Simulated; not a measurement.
# Run report: Ta16C, geometry relaxation (part 1 of 2)

The run: geometry relaxation of Ta16C (slab, 17 atoms in the cell). Method and program: DFT PBE, scalar-relativistic, plane waves, PAW, PAW set soft_1, no spin polarisation.

The structure derives from an entry of the Crystallography Open Database. The input holds or restrains some coordinates. Forces given for the steps count only the free coordinates. Figures and captions count atoms from 1; the log counts them from 0 in places.

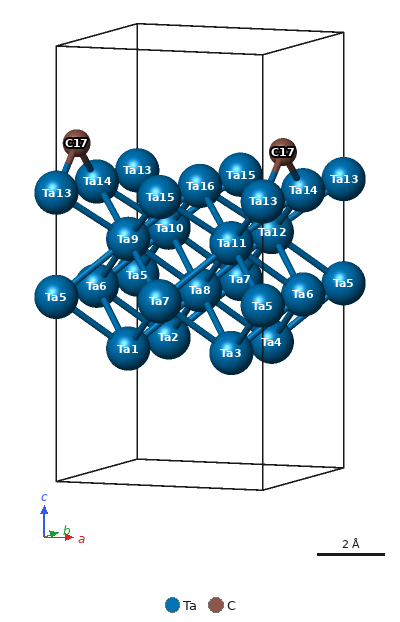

The input geometry (ball-and-stick view of the cell of the calculation, with the vacuum cut short, seen slightly off an axis; atoms are numbered from 1 in the order of the input). An atom can appear more than once, as a periodic image.

## Key numbers

- outcome: converged under the restraints of the input
- electrons treated: 212
- free energy: −159166.3020 eV
- work function, top face: 4.34 eV
- work function, bottom face: 4.01 eV
- Fermi energy: 3.558 eV
- gap on the k-point mesh: none (metallic)
- final volume: 894.45 Å³
- work function (upper face): 4.34 eV
- largest force (length of the vector) at the end, held atoms and coordinates included: 1.124 eV/Å
- hardware: 4 threads of Arm Neoverse N1, 98 GiB of memory available, shared host
- wall time: 3.3 min (CPU time 12 min)
- peak memory: 2.6 GiB

## Remarks

Spin–orbit coupling is left out, which matters for Ta.

## Input
```yaml
crystal:
  lattice:
    - [6.6379342676, 0.0, 0.0]
    - [0.0, 6.6379342676, 0.0]
    - [0.0, 0.0, 20.2996557945]
  atoms:
    - { symbol: Ta, position: [0.25, 0.25, 0.1970476761] }
    - { symbol: Ta, position: [0.25, 0.75, 0.1970476761] }
    - { symbol: Ta, position: [0.75, 0.25, 0.1970476761] }
    - { symbol: Ta, position: [0.75, 0.75, 0.1970476761] }
    - { symbol: Ta, position: [0.0, 0.0, 0.2787970212] }
    - { symbol: Ta, position: [0.0, 0.5, 0.2787970212] }
    - { symbol: Ta, position: [0.5, 0.0, 0.2787970212] }
    - { symbol: Ta, position: [0.5, 0.5, 0.2787970212] }
    - { symbol: Ta, position: [0.25, 0.25, 0.3599139039] }
    - { symbol: Ta, position: [0.25, 0.75, 0.3599139039] }
    - { symbol: Ta, position: [0.75, 0.25, 0.3599139039] }
    - { symbol: Ta, position: [0.75, 0.75, 0.3599139039] }
    - { symbol: Ta, position: [0.0, 0.0, 0.4334879312] }
    - { symbol: Ta, position: [0.0, 0.5, 0.4334879312] }
    - { symbol: Ta, position: [0.5, 0.0, 0.4334879312] }
    - { symbol: Ta, position: [0.5, 0.5, 0.4334879312] }
    - { symbol: C, position: [0.0, 0.25, 0.4985136643] }
basis:
  ecutwfc: 420
kpoints:
  mp_grid: { grid: [4, 4, 1] }
hamiltonian:
  xc: pbe
  pseudopotentials: { kind: paw, paw: { folder: soft_1 } }
scf:
  occupations: { method: gaussian, width: 0.1 }
output:
  forces: true
  eigenvalues: true
relax:
  adjacent_minimum: "off"
  f_tol: 0.025
  max_steps: 16
  constraints:
    - { sites: [0, 1, 2, 3, 4, 5, 6, 7, 8, 9, 10, 11, 12, 13, 14, 15] }
    - { sites: [16], fix: xy }
efield:
  axis: 3
  dipole_correction: true
  ramp_width: 0.04
```

Launch command:
```bash
dft run input.yaml --threads 4 --pin off --max-ram 12288MiB --backend cpu --events-out ev --progress --plain --runs-dir out
```

## Output
```
Engine: dft, aarch64-unknown-linux-gnu
Pseudopotentials: kind: paw
Pseudopotential: Ta, paw, valence charge 13, recommended cutoff 420 eV (normal), [file]
Pseudopotential: C, paw, valence charge 4, recommended cutoff 420 eV (normal), [file]
Functional definition: PBE
  parameter kappa = 0.804
  parameter beta = 0.06672455060314922
  exchange = pbe_x(kappa = kappa, mu = beta*pi^2/3)
  correlation = pbe_c(beta = beta)
Crystal: 17 atoms, lattice volume = 894.447 Å³
Basis set: ecut = 420 eV, 17475 PW (Γ), exchange–correlation on 90×90×288 points (8 copies of the dense FFT grid, shifted against one another)
Bands: 128, of which v1, the nominal top of the filled ones, is band 106 counted from 1 (105 counted from 0)
Symmetry: 4 space group operations
Space group: Pmm2 (ITA 25), of the structure as read, at distance tolerance 9.6e-5 Å
k-points: 9 of 16
Non-local potential: Ta, projectors of the file, l = 0: 3, l = 1: 2, l = 2: 2, l = 3: 1
Non-local potential: C, projectors of the file, l = 0: 2, l = 1: 2, l = 2: 1
PAW form: soft (Blöchl's): semilocal exchange-correlation on the pseudo side does not see the compensation charge
PAW one-centre angular grid: Ta, 590 points (default); XC on 64 Gauss nodes
PAW one-centre angular grid: C, 110 points (default); XC on 64 Gauss nodes
Initial density: superposition of atomic densities (neutral atoms: chi_scale 0, normalization atom)
Initial wavefunctions: pseudopotential atomic-orbital guess
Functional: x = pbe(κ = 0.804, μ = 0.2195149727645171), c = pbe(β = 0.06672455060314922)
SCF iter   1: F=—  HF=-159184.278020 eV  |F-HF|=—  |Δ(HF+E_count)|=         —  Δρ=5.08e-2  dr2=1.73e2  ethr=3.10e-3  p=0.000 e·Å  D=2.35e-6 V/Å  ΔV_dip=-0.00 eV  dr2_dipole=1.75e1  V_vac-E_F(+/−)=6.90/6.90 eV  ⟨swp⟩=10.1  Hψ=5899  notcnv=0
efield: sawtooth ramp at fractional position 0.8278 (placed from the atoms, in the widest stretch of the axis that holds none; the zero of the levels goes with the place), width 0.0400; the density the first Hamiltonian is built on has a dipole p = 0.000 e·Å; the dipole correction subtracts the counter field D = 2.35e-6 V/Å, which shifts the + side's vacuum level by -0.00 eV against the − side's; the planar-averaged density in the ramp window peaks in size at 2.4e-6 e/Å³
preconditioner: auto → LDOS  [metal: Δε(μ)=0.067 eV  Ē_g=4.426 eV  σ=0.100 eV  W_gap=0.34  n_scr=160 (ndim 8)  ℏωp=11.4 eV  f_vac=0.547  D(μ)=11.30/eV (n_scr^D=56)  β→1.0]
SCF iter   2: F=—  HF=-159216.392335 eV  |F-HF|=—  |Δ(HF+E_count)|=    3.21e1  Δρ=1.02e-1  dr2=1.42e3  ethr=3.10e-3  p=-1.222 e·Å  D=-2.47e-1 V/Å  ΔV_dip=5.02 eV  dr2_dipole=4.99e2  V_vac-E_F(+/−)=3.62/-1.40 eV  ⟨swp⟩=14.1  Hψ=7768  notcnv=0  defer=93  recentre
SCF iter   3: F=—  HF=-159170.646583 eV  |F-HF|=—  |Δ(HF+E_count)|=    4.57e1  Δρ=2.69e-2  dr2=6.14e1  ethr=3.10e-3  p=-0.142 e·Å  D=-2.87e-2 V/Å  ΔV_dip=0.58 eV  dr2_dipole=8.18e0  V_vac-E_F(+/−)=6.04/5.47 eV  ⟨swp⟩=8.0  Hψ=5032  notcnv=0  defer=73
SCF iter   4: F=—  HF=-159166.161494 eV  |F-HF|=—  |Δ(HF+E_count)|=    4.49e0  Δρ=5.97e-3  dr2=5.89e-1  ethr=3.10e-3  p=0.287 e·Å  D=5.81e-2 V/Å  ΔV_dip=-1.18 eV  dr2_dipole=1.55e-1  V_vac-E_F(+/−)=4.68/5.84 eV  ⟨swp⟩=5.3  Hψ=2352  notcnv=0  defer=81
SCF iter   5: F=—  HF=-159166.043828 eV  |F-HF|=—  |Δ(HF+E_count)|=   1.18e-1  Δρ=2.17e-3  dr2=1.24e-1  ethr=2.78e-4  p=0.026 e·Å  D=5.31e-3 V/Å  ΔV_dip=-0.11 eV  dr2_dipole=6.29e-3  V_vac-E_F(+/−)=4.68/4.78 eV  ⟨swp⟩=5.1  Hψ=1915  notcnv=0  defer=78
SCF iter   6: F=—  HF=-159166.047466 eV  |F-HF|=—  |Δ(HF+E_count)|=   3.64e-3  Δρ=7.34e-4  dr2=4.02e-2  ethr=5.85e-5  p=-0.184 e·Å  D=-3.72e-2 V/Å  ΔV_dip=0.75 eV  dr2_dipole=1.48e-2  V_vac-E_F(+/−)=4.55/3.80 eV  ⟨swp⟩=3.0  Hψ=1642  notcnv=0  defer=75
SCF iter   7: F=—  HF=-159166.046208 eV  |F-HF|=—  |Δ(HF+E_count)|=   1.26e-3  Δρ=3.77e-4  dr2=2.26e-2  ethr=1.90e-5  p=-0.175 e·Å  D=-3.54e-2 V/Å  ΔV_dip=0.72 eV  dr2_dipole=1.21e-2  V_vac-E_F(+/−)=4.55/3.83 eV  ⟨swp⟩=2.0  Hψ=1447  notcnv=0  defer=75
SCF iter   8: F=—  HF=-159166.045678 eV  |F-HF|=—  |Δ(HF+E_count)|=   5.31e-4  Δρ=2.29e-4  dr2=1.02e-2  ethr=1.06e-5  p=-0.163 e·Å  D=-3.29e-2 V/Å  ΔV_dip=0.67 eV  dr2_dipole=4.56e-3  V_vac-E_F(+/−)=4.55/3.88 eV  ⟨swp⟩=1.3  Hψ=1139  notcnv=0  defer=75
SCF iter   9: F=—  HF=-159166.045418 eV  |F-HF|=—  |Δ(HF+E_count)|=   2.60e-4  Δρ=7.59e-5  dr2=9.07e-4  ethr=4.83e-6  p=-0.145 e·Å  D=-2.94e-2 V/Å  ΔV_dip=0.60 eV  dr2_dipole=4.39e-4  V_vac-E_F(+/−)=4.55/3.95 eV  ⟨swp⟩=2.0  Hψ=1280  notcnv=0  defer=77
SCF iter  10: F=—  HF=-159166.045701 eV  |F-HF|=—  |Δ(HF+E_count)|=   2.83e-4  Δρ=3.48e-5  dr2=1.09e-4  ethr=4.28e-7  p=-0.131 e·Å  D=-2.66e-2 V/Å  ΔV_dip=0.54 eV  dr2_dipole=1.80e-5  V_vac-E_F(+/−)=4.55/4.01 eV  ⟨swp⟩=3.2  Hψ=1558  notcnv=0  defer=77
SCF iter  11: F=-159166.045699 eV  HF=-159166.045700 eV  |F-HF|=6.75e-7  |Δ(HF+E_count)|=   1.45e-6  Δρ=7.59e-6  dr2=1.81e-6  ethr=7.37e-9  p=-0.131 e·Å  D=-2.65e-2 V/Å  ΔV_dip=0.54 eV  dr2_dipole=1.08e-8  V_vac-E_F(+/−)=4.55/4.01 eV  ⟨swp⟩=21.0  Hψ=6960  notcnv=0
SCF 1 converged in 11 iterations: F = -159166.045699 eV  dr2 = 1.81e-6
  greatest PAW one-centre occupation: 0.999 electrons in one spin orbital (limit 2), on the Ta atom at site 7 (counted from 0), in its partial waves of l = 0
relax step   1: F+E_penalty+E_count = -159166.04569901 eV  Δ(F+E_penalty+E_count) = +0.000e0 eV  max|allowed force component| = 2.318e0 eV/Å  Δτ_max = 0.0000 Å  (11 SCF iters, dr2 threshold 1.56e-5 eV, accepted)
Initial density: handed on by an earlier stage of this run
Initial wavefunctions: those handed on with the density
iter 1 solved again at ethr=1.27e-4 eV; its pass at ethr=3.10e-3 eV (dr2=2.69e-1 eV) is discarded
SCF iter   1: F=—  HF=-159166.361522 eV  |F-HF|=—  |Δ(HF+E_count)|=         —  Δρ=4.47e-3  dr2=2.91e-1  ethr=1.27e-4  p=-0.131 e·Å  D=-2.65e-2 V/Å  ΔV_dip=0.54 eV  dr2_dipole=5.74e-3  V_vac-E_F(+/−)=4.56/4.03 eV  ⟨swp⟩=2.0  Hψ=3656  notcnv=0  defer=64
efield: sawtooth ramp at fractional position 0.8278 (handed on by an earlier solve), width 0.0400; the density the first Hamiltonian is built on has a dipole p = -0.131 e·Å; the dipole correction subtracts the counter field D = -2.65e-2 V/Å, which shifts the + side's vacuum level by +0.54 eV against the − side's; the planar-averaged density in the ramp window peaks in size at 6.6e-6 e/Å³
preconditioner: auto → LDOS  [metal: Δε(μ)=0.052 eV  Ē_g=3.507 eV  σ=0.100 eV  W_gap=0.27  n_scr=160 (ndim 8)  ℏωp=11.4 eV  f_vac=0.554  D(μ)=17.95/eV (n_scr^D=96)  β→1.0]
SCF iter   2: F=—  HF=-159166.306852 eV  |F-HF|=—  |Δ(HF+E_count)|=   5.47e-2  Δρ=1.83e-3  dr2=3.34e-2  ethr=1.27e-4  p=-0.087 e·Å  D=-1.76e-2 V/Å  ΔV_dip=0.36 eV  dr2_dipole=2.25e-4  V_vac-E_F(+/−)=4.37/4.02 eV  ⟨swp⟩=3.0  Hψ=1843  notcnv=0  defer=64
SCF iter   3: F=—  HF=-159166.301476 eV  |F-HF|=—  |Δ(HF+E_count)|=   5.38e-3  Δρ=4.65e-4  dr2=4.01e-3  ethr=1.58e-5  p=-0.089 e·Å  D=-1.80e-2 V/Å  ΔV_dip=0.37 eV  dr2_dipole=1.87e-5  V_vac-E_F(+/−)=4.38/4.02 eV  ⟨swp⟩=3.0  Hψ=2076  notcnv=0  defer=67
SCF iter   4: F=—  HF=-159166.300587 eV  |F-HF|=—  |Δ(HF+E_count)|=   8.89e-4  Δρ=1.22e-4  dr2=3.54e-4  ethr=1.89e-6  p=-0.085 e·Å  D=-1.72e-2 V/Å  ΔV_dip=0.35 eV  dr2_dipole=3.60e-5  V_vac-E_F(+/−)=4.36/4.02 eV  ⟨swp⟩=2.3  Hψ=1830  notcnv=0  defer=67
SCF iter   5: F=-159166.300549 eV  HF=-159166.300567 eV  |F-HF|=1.80e-5  |Δ(HF+E_count)|=   1.98e-5  Δρ=3.12e-5  dr2=2.68e-5  ethr=4.72e-8  p=-0.083 e·Å  D=-1.69e-2 V/Å  ΔV_dip=0.34 eV  dr2_dipole=4.04e-6  V_vac-E_F(+/−)=4.36/4.01 eV  ⟨swp⟩=13.6  Hψ=5716  notcnv=0
SCF 2 converged in 5 iterations: F = -159166.300549 eV  dr2 = 2.68e-5
relax step   2: F+E_penalty+E_count = -159166.30054897 eV  Δ(F+E_penalty+E_count) = -2.548e-1 eV  max|allowed force component| = 1.902e-1 eV/Å  Δτ_max = 0.1950 Å  (5 SCF iters, dr2 threshold 1.00e-4 eV, accepted)
SCF iter   1: F=—  HF=-159166.302499 eV  |F-HF|=—  |Δ(HF+E_count)|=         —  Δρ=3.57e-4  dr2=1.82e-3  ethr=8.26e-6  p=-0.083 e·Å  D=-1.69e-2 V/Å  ΔV_dip=0.34 eV  dr2_dipole=2.02e-5  V_vac-E_F(+/−)=4.36/4.02 eV  ⟨swp⟩=2.0  Hψ=1823  notcnv=0  defer=7
efield: sawtooth ramp at fractional position 0.8278 (handed on by an earlier solve), width 0.0400; the density the first Hamiltonian is built on has a dipole p = -0.083 e·Å; the dipole correction subtracts the counter field D = -1.69e-2 V/Å, which shifts the + side's vacuum level by +0.34 eV against the − side's; the planar-averaged density in the ramp window peaks in size at 6.4e-6 e/Å³
preconditioner: auto → LDOS  [metal: Δε(μ)=0.022 eV  Ē_g=3.498 eV  σ=0.100 eV  W_gap=0.12  n_scr=160 (ndim 8)  ℏωp=11.4 eV  f_vac=0.554  D(μ)=17.45/eV (n_scr^D=92)  β→1.0]
SCF iter   2: F=—  HF=-159166.302040 eV  |F-HF|=—  |Δ(HF+E_count)|=   4.59e-4  Δρ=1.59e-4  dr2=2.94e-4  ethr=8.57e-7  p=-0.079 e·Å  D=-1.60e-2 V/Å  ΔV_dip=0.33 eV  dr2_dipole=1.45e-5  V_vac-E_F(+/−)=4.34/4.02 eV  ⟨swp⟩=3.0  Hψ=2147  notcnv=0  defer=7
SCF iter   3: F=—  HF=-159166.302004 eV  |F-HF|=—  |Δ(HF+E_count)|=   3.61e-5  Δρ=4.34e-5  dr2=3.80e-5  ethr=1.39e-7  p=-0.080 e·Å  D=-1.61e-2 V/Å  ΔV_dip=0.33 eV  dr2_dipole=4.77e-8  V_vac-E_F(+/−)=4.34/4.02 eV  ⟨swp⟩=3.0  Hψ=1900  notcnv=0  defer=7
SCF iter   4: F=—  HF=-159166.301999 eV  |F-HF|=—  |Δ(HF+E_count)|=   5.35e-6  Δρ=1.12e-5  dr2=2.85e-6  ethr=1.79e-8  p=-0.079 e·Å  D=-1.60e-2 V/Å  ΔV_dip=0.33 eV  dr2_dipole=2.75e-7  V_vac-E_F(+/−)=4.34/4.02 eV  ⟨swp⟩=2.7  Hψ=1752  notcnv=0  defer=7
SCF iter   5: F=-159166.301999 eV  HF=-159166.301999 eV  |F-HF|=1.38e-7  |Δ(HF+E_count)|=   1.92e-7  Δρ=3.00e-6  dr2=2.71e-7  ethr=1.07e-9  p=-0.079 e·Å  D=-1.60e-2 V/Å  ΔV_dip=0.33 eV  dr2_dipole=4.14e-8  V_vac-E_F(+/−)=4.34/4.01 eV  ⟨swp⟩=11.6  Hψ=4802  notcnv=0
SCF 3 converged in 5 iterations: F = -159166.301999 eV  dr2 = 2.71e-7
relax step   3: F+E_penalty+E_count = -159166.30199886 eV  Δ(F+E_penalty+E_count) = -1.450e-3 eV  max|allowed force component| = 4.536e-4 eV/Å  Δτ_max = 0.0151 Å  (5 SCF iters, dr2 threshold 2.26e-6 eV, accepted)
iter 1 solved again at ethr=1.27e-10 eV; its pass at ethr=3.10e-3 eV (dr2=2.70e-7 eV) is discarded
SCF iter   1: F=—  HF=-159166.301997 eV  |F-HF|=—  |Δ(HF+E_count)|=         —  Δρ=3.01e-6  dr2=2.70e-7  ethr=1.27e-10  p=-0.079 e·Å  D=-1.60e-2 V/Å  ΔV_dip=0.33 eV  dr2_dipole=4.08e-8  V_vac-E_F(+/−)=4.34/4.01 eV  ⟨swp⟩=1.4  Hψ=2744  notcnv=0
efield: sawtooth ramp at fractional position 0.8278 (handed on by an earlier solve), width 0.0400; the density the first Hamiltonian is built on has a dipole p = -0.079 e·Å; the dipole correction subtracts the counter field D = -1.60e-2 V/Å, which shifts the + side's vacuum level by +0.33 eV against the − side's; the planar-averaged density in the ramp window peaks in size at 6.5e-6 e/Å³
preconditioner: auto → LDOS  [metal: Δε(μ)=0.023 eV  Ē_g=3.497 eV  σ=0.100 eV  W_gap=0.13  n_scr=160 (ndim 8)  ℏωp=11.4 eV  f_vac=0.554  D(μ)=17.40/eV (n_scr^D=92)  β→1.0]
SCF iter   2: F=-159166.301999 eV  HF=-159166.301999 eV  |F-HF|=4.89e-8  |Δ(HF+E_count)|=   2.00e-6  Δρ=1.67e-6  dr2=7.49e-8  ethr=4.72e-11  p=-0.079 e·Å  D=-1.60e-2 V/Å  ΔV_dip=0.33 eV  dr2_dipole=6.98e-9  V_vac-E_F(+/−)=4.34/4.01 eV  ⟨swp⟩=3.0  Hψ=4295  notcnv=0
SCF 4 converged in 2 iterations: F = -159166.301999 eV  dr2 = 7.49e-8
relax step   4: F+E_penalty+E_count = -159166.30199903 eV  Δ(F+E_penalty+E_count) = -1.698e-7 eV  max|allowed force component| = 6.022e-4 eV/Å  Δτ_max = 0.0000 Å  (2 SCF iters, accepted)
```

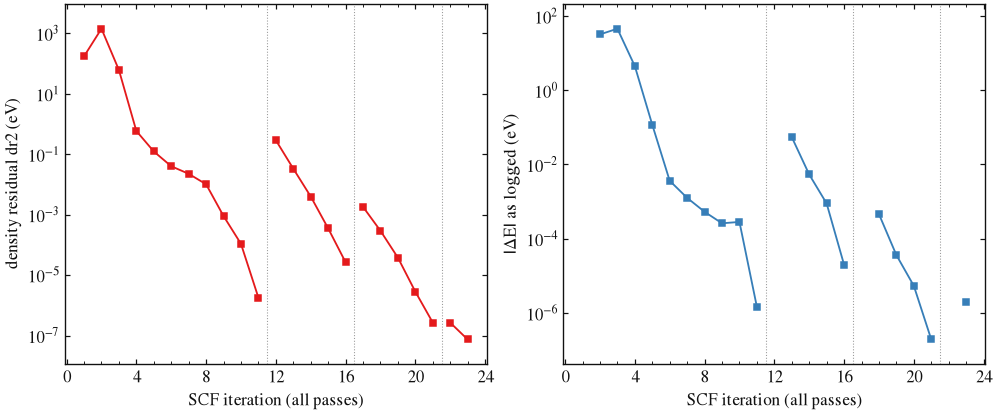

Convergence of the self-consistent field: density residual dr2 and size of the energy change against the SCF iteration. The dotted lines part the SCF passes of the relaxation: geometry steps, rejected trials and re-solves on a re-selected basis. The passes take 11, 5, 5 and 2 iterations.

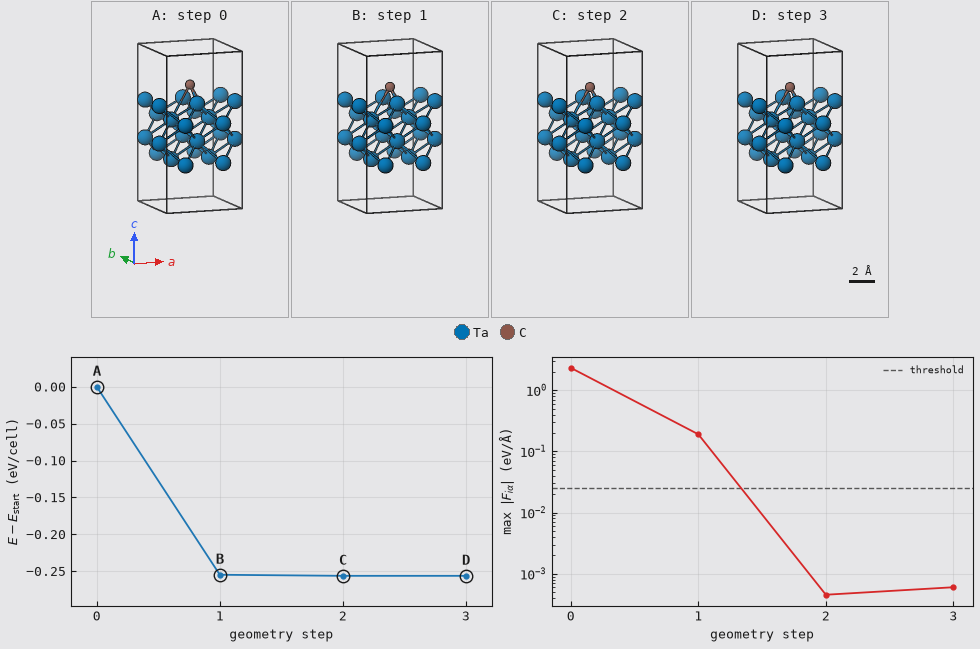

Frames of the restrained relaxation (ball-and-stick view of the cell of the calculation, with the vacuum cut short (origin shifted), seen slightly off an axis) above the curves, on which the letters mark them (the first geometry is step 0 here and step 1 in the log).

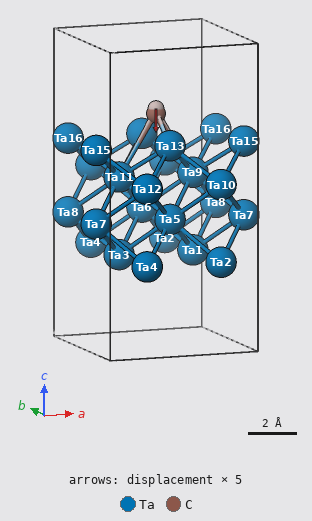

Start (faint) and end (solid) with the displacements as red arrows, magnified 5 times (ball-and-stick view of the cell of the calculation, with the vacuum cut short (origin shifted), seen slightly off an axis). Over 3 geometry steps the energy falls by 0.256 eV per cell of the calculation. Largest force component: 2.3 eV/Å at the start, 0.0006 eV/Å at the end. The atom that moves furthest is C17 (0.21 Å). Ta stays in place. The cell doesn't change. Among the contacts that change: Ta11–C17 3.266 → 3.087 Å, Ta13–C17 2.120 → 1.996 Å. Among the angles that change: Ta13–C17–Ta14 103.0° → 112.4°, Ta9–C17–Ta13 57.6° → 62.0°, Ta9–C17–Ta11 61.1° → 65.0°. (Atoms are counted from 1 in the order of the input.)

```
SCF converged after 2 iterations
Free energy (F): -159166.301999 eV
Harris-Foulkes:  -159166.301999 eV  (|F-HF|=4.89e-8)
Internal energy: -159166.214983 eV  (E = F + TS)
E sigma→0 (E₀):  -159166.258491 eV
Entropy (-TS):   -0.087016 eV (-5.119 meV/atom)
Fermi energy:    3.557515 eV
Dipole field:    D = -0.016065 V/Å  (p = -0.079411 e·Å, saw-weighted, corrected)
Work function:   Φ+ = 4.3406 eV   Φ− = 4.0144 eV
Levels:          The Fermi level and band energies are counted from a zero that moves with the ramp; work functions are not
```
